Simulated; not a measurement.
# NiSi: single-point calculation

The run: single-point calculation of NiSi (Pmmn, 4 atoms in the cell). Method and program: DFT r2SCAN, scalar-relativistic, plane waves, PAW, spin-polarised.

The structure derives from an entry of the Crystallography Open Database. Figures and captions count atoms from 1; the log counts them from 0 in places.

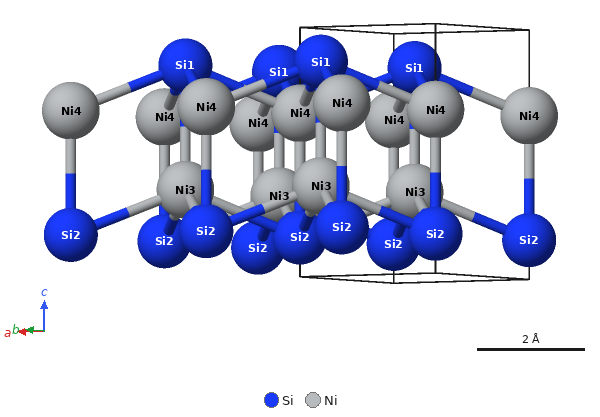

*The input geometry (ball-and-stick view of the cell of the calculation, repeated 2 × 2 × 1, seen at an oblique angle; atoms are numbered from 1 in the order of the input).*

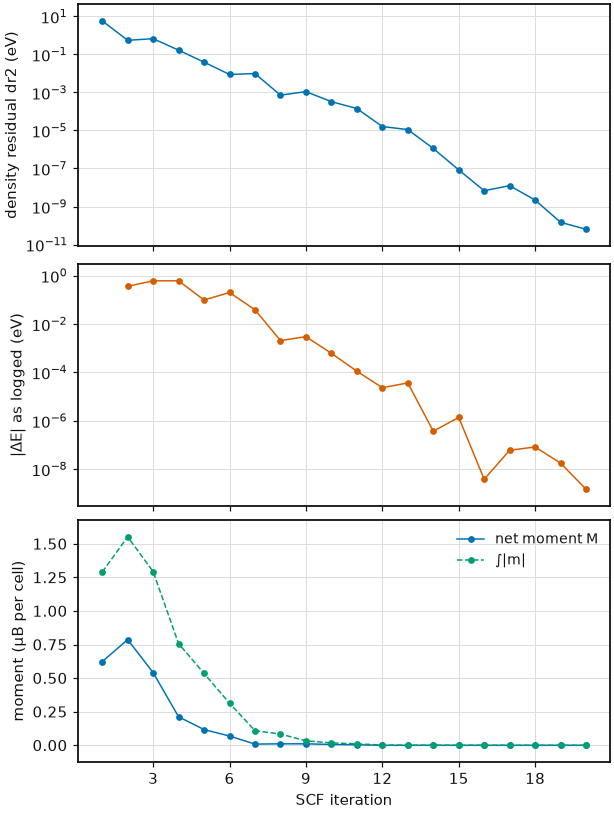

*Convergence of the self-consistent field: density residual dr2, size of the energy change and magnetic moment against the SCF iteration.*

The residual falls almost steadily, with no more than small rises. The net moment goes from 0.6 to 0.0 μB per cell, and ∫|m| falls to zero.

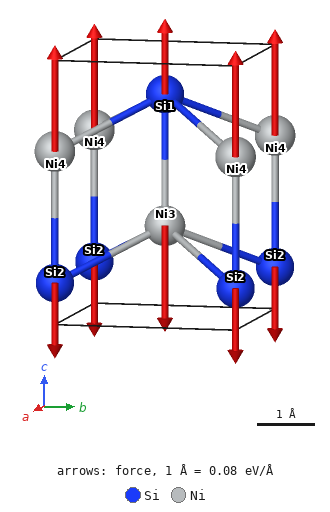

*Forces on the atoms as red arrows (ball-and-stick view of the cell of the calculation, seen slightly off an axis; atoms are numbered from 1 in the order of the input).*

The largest act on Ni3, Ni4 (0.15 eV/Å); Si1, Si2 (0.11 eV/Å). The geometry is not a stationary point of this energy.

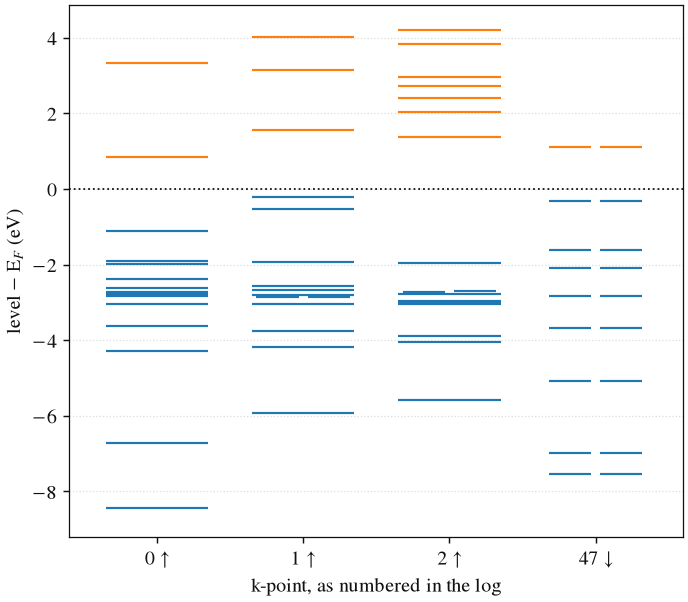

*Kohn–Sham levels near the Fermi level (dotted) at the few k-points that the log prints; levels within 0.02 eV of each other stand side by side.*

The system is metallic on the full mesh.

The input that produced these results follows, with the program's output.

Input file
```yaml
crystal:
  lattice:
    - [3.02662, 0.0, 0.0]
    - [0.0, 3.2735, 0.0]
    - [0.0, 0.0, 4.69776]
  atoms:
    - { symbol: Si, position: [0.5, 0.5, 0.8423] }
    - { symbol: Si, position: [0.0, 0.0, 0.1577] }
    - { symbol: Ni, position: [0.5, 0.5, 0.34422], spin: 2.0 }
    - { symbol: Ni, position: [0.0, 0.0, 0.65578], spin: 2.0 }
basis:
  ecutwfc: 500
kpoints:
  mp_grid: { grid: [6, 6, 4] }
hamiltonian:
  xc: r2scan
scf:
  occupations: { method: gaussian, width: 0.1 }
  lower_state_search: "off"
output:
  forces: true
  stress: true
  eigenvalues: true
  populations: true
magnetization:
  spin_polarized: true
```

Launched with:
```bash
dft run input.yaml --threads 1 --pin off --max-ram 2560MiB --backend cpu --events-out ev --progress --plain --runs-dir out
```

The program's output
```
Engine: dft, aarch64-unknown-linux-gnu
Pseudopotentials: kind: paw
Pseudopotential: Si, paw, valence charge 4, recommended cutoff 500 eV (meta_gga), Si.paw
Pseudopotential: Ni, paw, valence charge 18, recommended cutoff 500 eV (meta_gga), Ni.paw
Functional definition: r2SCAN
  parameter k0 = 0.174
  parameter k1 = 0.065
  parameter a1 = 4.9479
  exchange = r2scan_x(k0 = k0, k1 = k1, a1 = a1)
  correlation = r2scan_c
Crystal: 4 atoms, lattice volume = 46.544 Å³
Basis set: ecut = 500 eV, 1189 PW (Γ), exchange–correlation on 96×96×144 points (64 copies of the dense FFT grid, shifted against one another)
Bands: 29, of which v1, the nominal top of the filled ones, is band 22 counted from 1 (21 counted from 0)
Symmetry: 8 space group operations
Space group: Pmmn (ITA 59), of the structure as read, at distance tolerance 3.6e-5 Å
Magnetic group: BNS 59.405 (UNI 503), of the structure as read, at distance tolerance 3.6e-5 Å
k-points: 48 of 144
Non-local potential: Si, projectors of the file, l = 0: 2, l = 1: 2, l = 2: 2
Non-local potential: Ni, projectors of the file, l = 0: 3, l = 1: 2, l = 2: 3, l = 3: 1
PAW form: soft (Blöchl's): semilocal exchange-correlation on the pseudo side does not see the compensation charge
PAW frozen core: Si, regenerated for the run's functional (the file was generated under x = pbe(κ = 0.804, μ = 0.2195149727645171), c = pbe(β = 0.06672455060314922))
PAW frozen core: Ni, regenerated for the run's functional (the file was generated under x = pbe(κ = 0.804, μ = 0.2195149727645171), c = pbe(β = 0.06672455060314922))
PAW one-centre angular grid: Si, 302 points (default); XC on 160 Gauss nodes
PAW one-centre angular grid: Ni, 590 points (default); XC on 160 Gauss nodes
Initial density: superposition of atomic densities (chi_scale 0.1, normalization cell)
Starting moments: Σ|m| = 4 μB on 2 of 4 sites
Initial wavefunctions: pseudopotential atomic-orbital guess
Functional: x = r2scan, c = r2scan; τ floored in thin density (d = 2e-4 eV/Å³)
SCF iter   1: F=-12966.124597 eV  HF=-12969.163328 eV  |F-HF|=3.04e0  |Δ(HF+E_count)|=         —  Δρ=1.94e-1 (↑8.84e-2 ↓1.94e-1)  dr2=5.84e0  dr2_τ=9.66e-2  dr2_m=8.23e0  M=0.623 μB ∫|m|=1.290 μB  β_m=0.30  ethr=3.10e-3  ⟨swp⟩=5.4  Hψ=11410  notcnv=0
preconditioner: auto → Kerker (q_TF=auto, 2.703 Å⁻¹)  [metal: Δε(μ)=0.075 eV  Ē_g=9.785 eV  σ=0.100 eV  W_gap=0.36  n_scr=16 (ndim 8)  ℏωp=28.8 eV  f_vac=0.000  D(μ)=1.35/eV (n_scr^D=6)]
spin=Collinear: Kerker preconditioning applied to the charge; magnetization (m = ρ↑ − ρ↓) channel mixes plain (no charge-response kernel on spin).
SCF iter   2: F=-12969.714327 eV  HF=-12968.804255 eV  |F-HF|=9.10e-1  |Δ(HF+E_count)|=   3.59e-1  Δρ=1.32e-1 (↑1.32e-1 ↓1.28e-1)  dr2=5.53e-1  dr2_τ=2.51e-2  dr2_m=7.11e0  M=0.787 μB ∫|m|=1.552 μB  β_m=0.38  ethr=3.10e-3  ⟨swp⟩=3.3  Hψ=6100  notcnv=0  defer=180
Mixer restart at iter 2: flushing history
spin-set hold released at iteration 2 (the charge has settled, or the pull on large starting moments outlasts its swing): the magnetisation degrees of freedom join the quasi-Newton model from the next iteration; the mixer history was flushed
SCF iter   3: F=-12969.786385 eV  HF=-12969.407832 eV  |F-HF|=3.79e-1  |Δ(HF+E_count)|=   6.04e-1  Δρ=1.05e-1 (↑8.74e-2 ↓1.05e-1)  dr2=6.72e-1  dr2_τ=1.53e-2  dr2_m=3.87e0  M=0.541 μB ∫|m|=1.293 μB  β_m=0.35  ethr=1.26e-3  ⟨swp⟩=2.3  Hψ=4701  notcnv=0  defer=177  κ⁻¹=1.0e0(r=1)
SCF iter   4: F=-12970.182805 eV  HF=-12970.013191 eV  |F-HF|=1.70e-1  |Δ(HF+E_count)|=   6.05e-1  Δρ=2.94e-2 (↑2.94e-2 ↓8.67e-3)  dr2=1.68e-1  dr2_τ=1.58e-3  dr2_m=1.21e-1  M=0.212 μB ∫|m|=0.757 μB  β_m=0.30  ethr=1.26e-3  ⟨swp⟩=2.5  Hψ=4592  notcnv=0  defer=181  κ⁻¹=1.0e-1(r=2)
SCF iter   5: F=-12970.302601 eV  HF=-12970.110500 eV  |F-HF|=1.92e-1  |Δ(HF+E_count)|=   9.73e-2  Δρ=7.98e-3 (↑7.98e-3 ↓5.16e-3)  dr2=3.92e-2  dr2_τ=1.50e-4  dr2_m=8.62e-3  M=0.117 μB ∫|m|=0.535 μB  β_m=0.30  ethr=3.83e-4  ⟨swp⟩=2.6  Hψ=5137  notcnv=0  defer=186  κ⁻¹=1.8e-3(r=3)
SCF iter   6: F=-12970.339491 eV  HF=-12970.309627 eV  |F-HF|=2.99e-2  |Δ(HF+E_count)|=   1.99e-1  Δρ=6.69e-3 (↑6.69e-3 ↓3.38e-3)  dr2=8.81e-3  dr2_τ=1.38e-4  dr2_m=9.43e-3  M=0.069 μB ∫|m|=0.313 μB  β_m=0.31  ethr=8.91e-5  ⟨swp⟩=2.1  Hψ=5918  notcnv=0  defer=178  κ⁻¹=6.8e-4(r=4)
SCF iter   7: F=-12970.346736 eV  HF=-12970.347978 eV  |F-HF|=1.24e-3  |Δ(HF+E_count)|=   3.84e-2  Δρ=3.87e-3 (↑3.87e-3 ↓2.57e-3)  dr2=9.82e-3  dr2_τ=2.91e-5  dr2_m=1.97e-3  M=0.009 μB ∫|m|=0.109 μB  β_m=0.35  ethr=2.00e-5  ⟨swp⟩=2.0  Hψ=5662  notcnv=0  defer=177  κ⁻¹=8.4e-5(r=5)
SCF iter   8: F=-12970.352396 eV  HF=-12970.350025 eV  |F-HF|=2.37e-3  |Δ(HF+E_count)|=   2.05e-3  Δρ=1.79e-3 (↑1.42e-3 ↓1.79e-3)  dr2=7.21e-4  dr2_τ=4.24e-6  dr2_m=9.15e-4  M=0.011 μB ∫|m|=0.084 μB  β_m=0.57  ethr=2.00e-5  ⟨swp⟩=1.7  Hψ=4089  notcnv=0  defer=177  κ⁻¹=6.9e-5(r=6)
SCF iter   9: F=-12970.353154 eV  HF=-12970.352993 eV  |F-HF|=1.61e-4  |Δ(HF+E_count)|=   2.97e-3  Δρ=1.07e-3 (↑8.16e-4 ↓1.07e-3)  dr2=1.10e-3  dr2_τ=1.09e-6  dr2_m=1.97e-5  M=0.011 μB ∫|m|=0.033 μB  β_m=1.20  ethr=1.64e-6  ⟨swp⟩=2.5  Hψ=5538  notcnv=0  defer=177  κ⁻¹=3.6e-6(r=7)
SCF iter  10: F=-12970.353601 eV  HF=-12970.353603 eV  |F-HF|=1.91e-6  |Δ(HF+E_count)|=   6.10e-4  Δρ=6.54e-4 (↑3.33e-4 ↓6.54e-4)  dr2=3.28e-4  dr2_τ=3.55e-7  dr2_m=1.37e-5  M=0.006 μB ∫|m|=0.018 μB  β_m=1.20  ethr=1.64e-6  ⟨swp⟩=2.2  Hψ=4292  notcnv=0  defer=177  κ⁻¹=1.4e-6(r=8)
SCF iter  11: F=-12970.353699 eV  HF=-12970.353715 eV  |F-HF|=1.59e-5  |Δ(HF+E_count)|=   1.11e-4  Δρ=3.87e-4 (↑2.19e-4 ↓3.87e-4)  dr2=1.42e-4  dr2_τ=1.41e-7  dr2_m=3.43e-6  M=0.004 μB ∫|m|=0.011 μB  β_m=0.33  ethr=7.45e-7  ⟨swp⟩=1.8  Hψ=3476  notcnv=0  defer=177  κ⁻¹=5.7e-7(r=8)
SCF iter  12: F=-12970.353774 eV  HF=-12970.353738 eV  |F-HF|=3.65e-5  |Δ(HF+E_count)|=   2.31e-5  Δρ=1.69e-4 (↑1.69e-4 ↓1.43e-4)  dr2=1.61e-5  dr2_τ=3.75e-8  dr2_m=1.05e-6  M=-0.000 μB ∫|m|=0.002 μB  β_m=0.73  ethr=3.22e-7  ⟨swp⟩=2.0  Hψ=4852  notcnv=0  defer=177  κ⁻¹=1.1e-6(r=8)
SCF iter  13: F=-12970.353770 eV  HF=-12970.353774 eV  |F-HF|=3.66e-6  |Δ(HF+E_count)|=   3.64e-5  Δρ=9.55e-5 (↑9.52e-5 ↓9.55e-5)  dr2=1.11e-5  dr2_τ=1.06e-8  dr2_m=1.13e-7  M=0.000 μB ∫|m|=0.001 μB  β_m=0.61  ethr=3.65e-8  ⟨swp⟩=2.0  Hψ=4735  notcnv=0  defer=177  κ⁻¹=5.8e-7(r=8)
SCF iter  14: F=-12970.353775 eV  HF=-12970.353774 eV  |F-HF|=7.28e-7  |Δ(HF+E_count)|=   3.67e-7  Δρ=3.94e-5 (↑3.94e-5 ↓2.19e-5)  dr2=1.13e-6  dr2_τ=2.45e-9  dr2_m=7.00e-8  M=0.000 μB ∫|m|=0.001 μB  β_m=0.30  ethr=2.51e-8  ⟨swp⟩=2.1  Hψ=3075  notcnv=0  defer=177  κ⁻¹=6.6e-7(r=8)
iter 15 did not close the SCF: its close was put off for a magnetic moment that had not settled (scf_convergence_deferred on its scf_iter line)
SCF iter  15: F=-12970.353775 eV  HF=-12970.353775 eV  |F-HF|=1.02e-7  |Δ(HF+E_count)|=   1.36e-6  Δρ=1.18e-5 (↑1.18e-5 ↓7.62e-6)  dr2=8.45e-8  dr2_τ=4.70e-10  dr2_m=1.18e-8  M=-0.000 μB ∫|m|=0.000 μB  β_m=0.30  ethr=2.27e-10  ⟨swp⟩=9.1  Hψ=15679  notcnv=0  κ⁻¹=1.2e-6(r=8)
iter 16 did not close the SCF: its close was put off for a magnetic moment that had not settled (scf_convergence_deferred on its scf_iter line)
SCF iter  16: F=-12970.353775 eV  HF=-12970.353775 eV  |F-HF|=1.26e-7  |Δ(HF+E_count)|=   3.78e-9  Δρ=6.54e-6 (↑6.54e-6 ↓4.93e-6)  dr2=6.76e-9  dr2_τ=2.33e-10  dr2_m=1.15e-8  M=-0.000 μB ∫|m|=0.000 μB  β_m=0.30  ethr=1.92e-10  ⟨swp⟩=2.2  Hψ=10050  notcnv=0  κ⁻¹=4.2e-7(r=8)
iter 17 did not close the SCF: its close was put off for a magnetic moment that had not settled (scf_convergence_deferred on its scf_iter line)
SCF iter  17: F=-12970.353775 eV  HF=-12970.353775 eV  |F-HF|=8.10e-8  |Δ(HF+E_count)|=   5.98e-8  Δρ=6.63e-6 (↑6.63e-6 ↓2.19e-6)  dr2=1.25e-8  dr2_τ=3.55e-11  dr2_m=4.36e-9  M=-0.000 μB ∫|m|=0.000 μB  β_m=0.53  ethr=1.54e-11  ⟨swp⟩=2.1  Hψ=9799  notcnv=0  κ⁻¹=4.0e-7(r=8)
iter 18 did not close the SCF: its close was put off for a magnetic moment that had not settled (scf_convergence_deferred on its scf_iter line)
SCF iter  18: F=-12970.353775 eV  HF=-12970.353775 eV  |F-HF|=1.55e-8  |Δ(HF+E_count)|=   8.17e-8  Δρ=2.71e-6 (↑7.70e-7 ↓2.71e-6)  dr2=2.18e-9  dr2_τ=8.13e-12  dr2_m=9.66e-10  M=-0.000 μB ∫|m|=0.000 μB  β_m=0.77  ethr=1.54e-11  ⟨swp⟩=2.5  Hψ=10148  notcnv=0  κ⁻¹=4.1e-7(r=8)
iter 19 did not close the SCF: its close was put off for a magnetic moment that had not settled (scf_convergence_deferred on its scf_iter line)
SCF iter  19: F=-12970.353775 eV  HF=-12970.353775 eV  |F-HF|=1.63e-9  |Δ(HF+E_count)|=   1.75e-8  Δρ=6.35e-7 (↑3.35e-7 ↓6.35e-7)  dr2=1.48e-10  dr2_τ=7.91e-13  dr2_m=4.98e-11  M=-0.000 μB ∫|m|=0.000 μB  β_m=0.74  ethr=4.95e-12  ⟨swp⟩=1.7  Hψ=8268  notcnv=0  κ⁻¹=1.9e-7(r=8)
SCF iter  20: F=-12970.353775 eV  HF=-12970.353775 eV  |F-HF|=3.62e-10  |Δ(HF+E_count)|=   1.46e-9  Δρ=2.38e-7 (↑2.38e-7 ↓2.35e-7)  dr2=6.35e-11  dr2_τ=3.03e-13  dr2_m=3.39e-12  M=-0.000 μB ∫|m|=0.000 μB  ethr=1.00e-12  ⟨swp⟩=1.0  Hψ=7502  notcnv=0
WARN: the starting moments were not kept: the SCF closed with an absolute magnetisation of 1.0e-5 μB, where they sum to 4 μB in size (2 sites). That is at most 0.1 of that sum. Measured as dr2_m measures the in/out step, that magnetisation stands 8.1e-11 eV from none, at or under the dr2_threshold of 1.0e-7 eV: it is no larger than a step whose dr2_m would equal this threshold. The system may hold no moment; this SCF shows only that its start led to no more than that. To try another start: raise the starting moments (crystal.atoms[].spin, magnetization.per_species, magnetization.initial_magnetization, or on a non-collinear deck that types none of these the spinor_matrix: blocks that start its atoms; where the total moment is fixed, keep their sum and leave initial_magnetization as it is; typed ones take the place of any that the run laid by itself, positive ones on a crystal's lanthanoids without a Hubbard term where scf.initial_density.shell_occupations: [] is typed) or, if the notice of its spin-set hold's release reads "site moments contracting" or "site moments show no strong build", lengthen the hold (scf.mixing.spin_hold: { on: { confirm: 4 } }). Each may lead to a state that holds a moment. A second SCF, from the converged charge density, with the starting moments and any scf.initial_density.shell_occupations laid on it anew, would have followed, and was not run: the deck does not ask for one (magnetization.retry_lost_moments is false, the default). To let it run, set magnetization.retry_lost_moments: true and run the deck again, where that key's refused combinations let it; where memory then withholds it, that run's warning says so.
SCF 1 converged in 20 iterations: F = -12970.353775 eV  dr2 = 6.35e-11
  greatest PAW one-centre occupation: 1.001 electrons in one spin orbital (limit 2), on the Ni atom at site 3 (counted from 0), in its partial waves of l = 1
this state was not tested for a lower state beside it, because the mixer in use, unlike msr1, does not test its closes by its own steps (another_mixer; see scf.mixing.algorithm and scf.lower_state_search)
SCF converged after 20 iterations
Magnetization: -0.0000 μB (22.0000 up, 22.0000 down)
Absolute magnetization: 0.0000 μB (∫|ρ↑−ρ↓|, with the PAW one-centre terms)
Spin contamination: 0.0000 ħ² per cell (⟨S²⟩ above its minimum at these occupations)
Per-site moments (μB) at R_I (Å): [(4.7624828351734704e-7, 0.9651923740799999), (4.7624828358288145e-7, 0.96519237408), (-3.365463143339467e-6, 0.9651923740799999), (-3.36546314344915e-6, 0.96519237408)]
Free energy (F): -12970.353775 eV
Harris-Foulkes:  -12970.353775 eV  (|F-HF|=3.62e-10)
Internal energy: -12970.348713 eV  (E = F + TS)
E sigma→0 (E₀):  -12970.351244 eV
Entropy (-TS):   -0.005062 eV (-1.266 meV/atom)
Fermi energy:    15.570727 eV
--- Per-component energies (eV) ---
  E_band       = -663.414979
  E_kinetic    = 656.182975
  E_local      = -8968.820597  (includes V_loc(G=0)·N_el)
  E_nonlocal   = 1329.059038
  E_hartree    = 3885.338180
  E_xc         = -264.741043
  E_vxc        = -340.869648  (∫ρ·V_xc dr)
  E_paw        = -4330.077206  (= ΣΔE_a)
  E_vpaw       = -1131.911021  (= ΣTr[D̂ρ^β])
  E_aug_tail   = 0.000496  (compensation charges beyond the density's cutoff)
  E_vtau       = 22.267873  (kinetic-family band-sum trace: ∫τ·v_τ [+ j·A + Jᵃ·Aᵃ] dr)
  E_ewald      = -5276.537552
  E_core_change = -0.753003  (= ΣΔE_core)
  E_smearing   = -0.005062  (= −TS)
  E_closure    = 0.000000  (closes the sum)
  Σ components = -12970.353775   (vs F -12970.353775, Δ=0.00e0)
--- Forces (eV/Å), atoms counted from 1 ---
  atom   1  Si    -0.00000000    -0.00000000     0.10757272
  atom   2  Si     0.00000000     0.00000000    -0.10757272
  atom   3  Ni    -0.00000000     0.00000000    -0.15129540
  atom   4  Ni     0.00000000    -0.00000000     0.15129540
  max |Σ_I F_I| component: 0.00e0 eV/Å
--- Stress (GPa, compression-positive) ---
       -3.761124       0.000000       0.000000
        0.000000      -5.748870       0.000000
        0.000000       0.000000      -5.621955
  P = ⅓ Tr σ = -5.0440 GPa (-50.440 kbar)
--- Band table (eV; the first three rows and the last of 96) ---
  k-point 0 ↑: bands = ["-92.0040", "-91.9950", "-51.0413", "-51.0148", "-50.9244", "-50.8880", "-50.8609", "-50.8311", "1.0616", "7.1338", "8.8400", "11.2871", "11.9423", "12.5214", "12.7466", "12.7977", "12.8506", "12.9405", "13.2017", "13.5952", "13.6584", "14.4654", "16.4272", "18.9038", "21.0553", "21.2702", "22.8575", "23.7631", "24.0740"]
  k-point 1 ↑: bands = ["-92.0039", "-91.9950", "-51.0412", "-51.0152", "-50.9244", "-50.8880", "-50.8608", "-50.8311", "1.3962", "5.6170", "9.6390", "11.4010", "11.8194", "12.5204", "12.7124", "12.7220", "12.7694", "12.8999", "13.0157", "13.6334", "15.0269", "15.3677", "17.1322", "18.7115", "19.5830", "20.9593", "21.3912", "22.1616", "25.3824"]
  k-point 2 ↑: bands = ["-92.0039", "-91.9950", "-51.0410", "-51.0156", "-50.9243", "-50.8880", "-50.8608", "-50.8312", "1.8927", "4.4444", "10.0021", "11.5356", "11.6946", "12.5218", "12.5594", "12.6039", "12.7936", "12.8391", "12.8588", "13.6070", "16.9439", "17.5922", "17.9751", "18.2998", "18.5208", "19.3980", "19.7831", "20.8979", "24.5276"]
  k-point 47 ↓: bands = ["-91.9986", "-91.9986", "-51.0269", "-51.0269", "-50.9175", "-50.9175", "-50.8506", "-50.8506", "8.0336", "8.0336", "8.6004", "8.6004", "10.5003", "10.5003", "11.8974", "11.8974", "12.7308", "12.7308", "13.4908", "13.4908", "13.9617", "13.9617", "15.2413", "15.2413", "16.6777", "16.6777", "24.2441", "24.2441", "25.3545"]
--- Löwdin populations: 4 sites ---
  site symbol       q [e]    m [muB]
     0     Si      4.2302     0.0000
     1     Si      4.2302     0.0000
     2     Ni     17.5109    -0.0000
     3     Ni     17.5109    -0.0000
  spilling = 0.011769 (of n_electrons = 44.000000)
```

File populations.tsv
```
# site	symbol	l	j	q_up	q_dn
# orbitals = lowdin
# n_electrons = 44.000000
# spilling = 0.011769
0	Si	0_3S	-	0.664643	0.664643
0	Si	1_3P	-	1.450447	1.450446
1	Si	0_3S	-	0.664643	0.664643
1	Si	1_3P	-	1.450447	1.450446
2	Ni	0_3S	-	0.994159	0.994159
2	Ni	0_4S	-	0.288851	0.288851
2	Ni	1_3P	-	2.997225	2.997225
2	Ni	2_3D	-	4.475214	4.475217
3	Ni	0_3S	-	0.994159	0.994159
3	Ni	0_4S	-	0.288851	0.288851
3	Ni	1_3P	-	2.997225	2.997225
3	Ni	2_3D	-	4.475214	4.475217
```

Summary

```tsv
quantity	value
outcome	converged
space group (tolerance 0.01 Å)	Pmmn (59)
electrons treated	44
free energy	−12970.3538 eV
Fermi energy	15.571 eV
gap on the k-point mesh	none (metallic)
net moment of the cell	0.00 μB
integrated absolute moment	0.00 μB
pressure	−5.04 GPa
largest force (length of the vector)	0.151 eV/Å
hardware	1 thread of Arm Neoverse V1, 112 GiB of memory available, shared host
wall time	50 s
peak memory	0.49 GiB
```

Remarks

The electronic state found may not be the lowest one. The program warns: some starting moments were not kept; the state was not tested for a lower one. The cell is under a tension of 5.0 GPa at this level, so it is not at its equilibrium volume.
